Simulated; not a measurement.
Run report: C2H8SSi2, single-point calculation

C2H8SSi2, multiplicity 3, computed with UKS r2SCANh-d3bj/6-31G.

The geometry comes from this level: PBE0-D4/def2-TZVP. Figures and captions count atoms from 1; the log counts them from 0 in places.

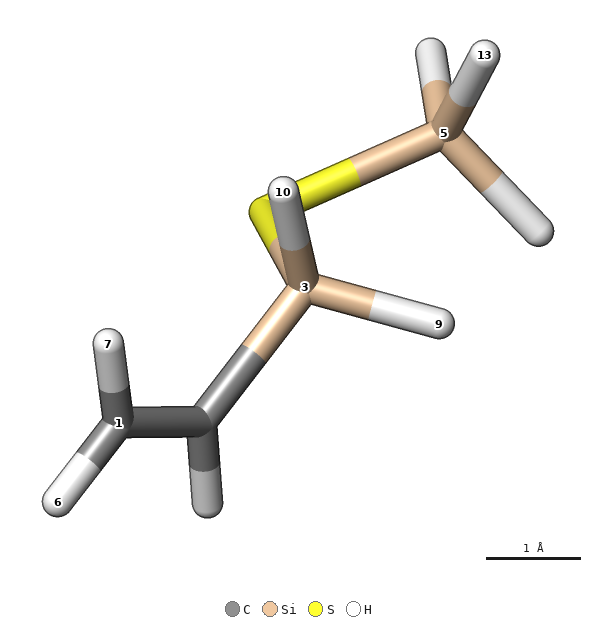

Fig. 1: The structure (stick view, seen at a tilt; atoms are numbered from 1 in the order of the input). Bond lengths as drawn: C–C 1.33 Å, C–H 1.09 Å, C–Si 1.85 Å, H–Si 1.48 to 1.49 Å and S–Si 2.13 to 2.14 Å.

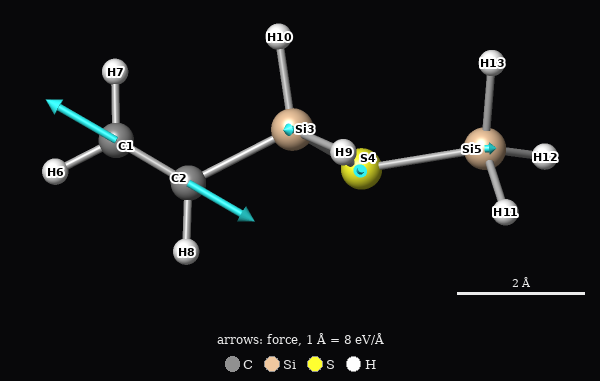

Fig. 2: Forces on the atoms as teal arrows (ball-and-stick view, seen at a tilt; atoms are numbered from 1 in the order of the input); the smallest are left out. The largest act on C1 (10.37 eV/Å); C2 (9.77 eV/Å). The geometry is not a stationary point of this energy.

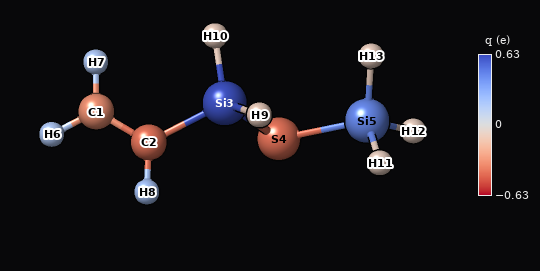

Fig. 3: Mulliken charges, as the colour of each atom (ball-and-stick view, seen on its broad side; atoms are numbered from 1 in the order of the input; Mulliken charges depend strongly on the basis). By element: C −0.41 to −0.33, Si +0.43 to +0.60, S −0.42 and H −0.09 to +0.20 e.

These pictures come from the run below.

### The input
```yaml
crystal:
  periodic: [false, false, false]
  atoms:
    - {symbol: C, position_ang: [-0.224427, 2.628504, 1.419607]}
    - {symbol: C, position_ang: [-0.679043, 1.397938, 1.198823]}
    - {symbol: Si, position_ang: [0.314903, 0.131805, 0.283648]}
    - {symbol: S, position_ang: [-0.740012, -0.411853, -1.501557]}
    - {symbol: Si, position_ang: [0.088598, -2.368535, -1.705514]}
    - {symbol: H, position_ang: [-0.806630, 3.373093, 1.955334]}
    - {symbol: H, position_ang: [0.754311, 2.946645, 1.071174]}
    - {symbol: H, position_ang: [-1.669665, 1.131766, 1.562609]}
    - {symbol: H, position_ang: [0.511461, -1.105805, 1.088235]}
    - {symbol: H, position_ang: [1.642934, 0.711594, -0.045926]}
    - {symbol: H, position_ang: [-0.433124, -3.282743, -0.658103]}
    - {symbol: H, position_ang: [-0.309983, -2.860069, -3.047122]}
    - {symbol: H, position_ang: [1.571177, -2.327141, -1.606407]}
basis:
  gaussian: {orbitals: 6-31G, final_grid: {core_spheres: 5, valence_spheres: 4, degree: 11}, nuclear_model: gaussian}
magnetization: {spin_polarized: true, initial_magnetization: 2}
hamiltonian: {xc: {name: r2SCANh}, dispersion: d3bj}
output: {forces: true}
```

Launch command:
```bash
dft run in.yaml --threads 4 --pin off --events-out ev --progress --plain --max-ram 10444MiB
```

### The program's output
```
Warning: the engine holds no damping parameters fitted to this dispersion correction and functional, so the run takes those fitted to r2scanh beside the three-body term, which d3bj leaves out (hamiltonian.dispersion, under Limitations)
Functional definition: r2SCANh
  name "r2SCANh"
  cite "Bursch, Neugebauer, Ehlert & Grimme, J. Chem. Phys. 156, 134105 (2022) doi:10.1063/5.0086040"
  cite "Furness, Kaplan, Ning, Perdew & Sun, J. Phys. Chem. Lett. 11, 8208 (2020) doi:10.1021/acs.jpclett.0c02405"
  cite "Furness, Kaplan, Ning, Perdew & Sun, J. Phys. Chem. Lett. 11, 9248 (2020) doi:10.1021/acs.jpclett.0c03077"
  parent r2scan
  parameter a = 0.1
  parameter k0 = 0.174
  parameter k1 = 0.065
  parameter a1 = 4.9479
  exchange = (1 - a)*r2scan_x(k0 = k0, k1 = k1, a1 = a1) + a*exact_x
  correlation = r2scan_c
930 factors; integrals over basis functions are off by at most 2.5e-4 eV
mean field evaluation 1: about -28770.2214 eV, gradient 4.1e1 eV
mean field evaluation 2: about -28625.2904 eV, gradient 1.3e2 eV
mean field evaluation 4: about -28782.2567 eV, gradient 6.2e0 eV
mean field evaluation 8: about -28782.7810 eV, gradient 5.1e-1 eV
mean field evaluation 16: about -28782.7835 eV, gradient 4.3e-4 eV
mean field -28782.78354586 eV, -1057.7477856390 hartree, gradient 6.4e-5 eV, S^2 2.009384; 1 other end points of the search recorded, 0 dependent functions left out
the calculation of the forces begins
reference -28782.78355726 eV, -1057.7477860579 hartree; 33, 31 occupied and 40, 42 virtual orbitals, 930 factors
Total energy: -28782.89452681 eV, -1057.7518641136 hartree
Atom 0 at    -0.224427     2.628504     1.419607 Å, force     3.467407     9.604828     1.799844 eV/Å
Atom 1 at    -0.679043     1.397938     1.198823 Å, force    -3.230143    -9.086087    -1.566044 eV/Å
Atom 2 at     0.314903     0.131805     0.283648 Å, force     0.153380     0.679010     1.416930 eV/Å
Atom 3 at    -0.740012    -0.411853    -1.501557 Å, force    -1.292352     0.841740    -1.223647 eV/Å
Atom 4 at     0.088598    -2.368535    -1.705514 Å, force     0.306241    -1.401935    -0.472723 eV/Å
Atom 5 at    -0.806630     3.373093     1.955334 Å, force     0.080390     0.036761    -0.037792 eV/Å
Atom 6 at     0.754311     2.946645     1.071174 Å, force    -0.154434     0.180375     0.128599 eV/Å
Atom 7 at    -1.669665     1.131766     1.562609 Å, force     0.113394    -0.242667    -0.152741 eV/Å
Atom 8 at     0.511461    -1.105805     1.088235 Å, force     0.081285    -0.366355     0.115578 eV/Å
Atom 9 at     1.642934     0.711594    -0.045926 Å, force     0.276686     0.105174    -0.028881 eV/Å
Atom 10 at    -0.433124    -3.282743    -0.658103 Å, force    -0.081905    -0.188166     0.184171 eV/Å
Atom 11 at    -0.309983    -2.860069    -3.047122 Å, force    -0.014394    -0.158457    -0.188211 eV/Å
Atom 12 at     1.571177    -2.327141    -1.606407 Å, force     0.294444    -0.004220     0.024917 eV/Å
Dipole moment:     0.175191    -0.023033     0.375230 e Å
```

### Summary

- outcome: converged
- total energy: −28782.8945 eV
- mean-field energy: −28782.7836 eV
- dispersion energy: −0.1110 eV
- ⟨S²⟩: 2.009
- SCF solution under orbital rotations: stable
- largest force (length of the vector): 10.369 eV/Å
- dipole moment: 1.99 D
- hardware: 4 threads of Intel Xeon @ 2.60GHz, 23 GiB of memory available, shared host
- wall time: 1.9 s (CPU time 6 s)
- peak memory: 0.61 GiB

The program warns: the dispersion correction has no parameters fitted for this combination and takes those fitted for R2SCANH with other terms.
